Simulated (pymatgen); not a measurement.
# X-ray and neutron powder patterns of VPbBiO₅

VPbBiO₅ (space group C2/m, No. 12), with a = 13.424 Å, b = 5.656 Å, c = 7.284 Å and β = 111.5° (computed by DFT). The two patterns below are simulations from the same structure, for Cu Kα₁ radiation (1.5406 Å) and neutrons of 1 Å (without magnetic scattering). The axis d doesn’t depend on the wavelength, so lines of the same planes stand at the same place.

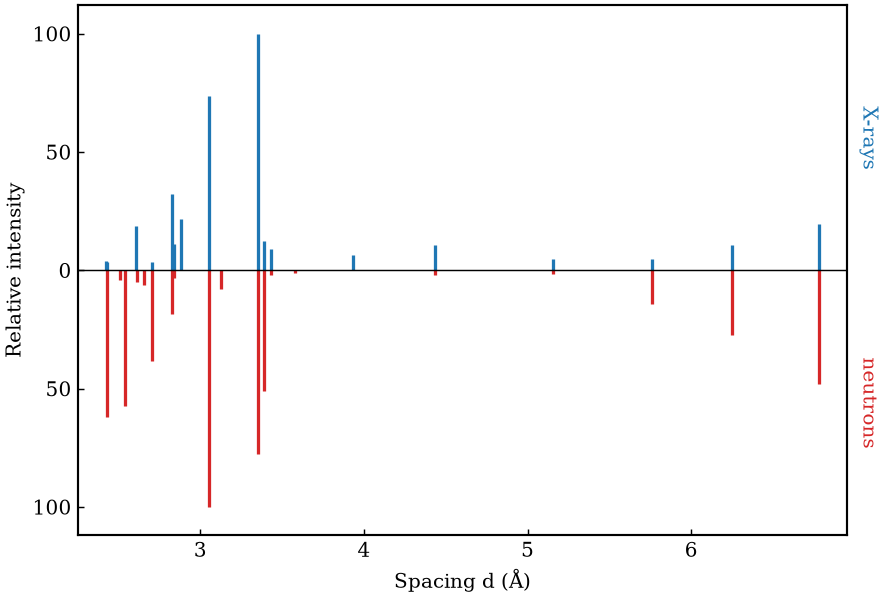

In the range that both cover, (310) (d = 3.353 Å) is the strongest line with X-rays and (112̄) (d = 3.051 Å) with neutrons. (203̄) goes from 4 % with X-rays to 62 % with neutrons. X-rays scatter from electrons, so Bi with 83 of them outweighs O with 8, and the atoms' scattering falls off towards small d. Neutrons scatter from nuclei, without such a fall-off, and with scattering lengths that have nothing to do with the number of electrons: 8.5 fm for Bi, 9.4 fm for Pb, −0.4 fm for V and 5.8 fm for O. The negative sign of V means a phase opposite to that of the other nuclei. The X-ray pattern was computed with the atoms at rest, the neutron pattern with B factors of 0.3 to 0.7 Å². Both patterns are scaled to their strongest line in the range shown, and some weak lines are left out. Whether VPbBiO₅ takes this structure at room conditions isn't tested here.

Wall times of the underlying runs (pymatgen, VBiPbO5), all on 1 thread of Arm Neoverse V2, shared host:

| run | wall time |
| --- | --- |
| X-ray powder pattern | 1.2 s |
| neutron powder pattern | 1.2 s |
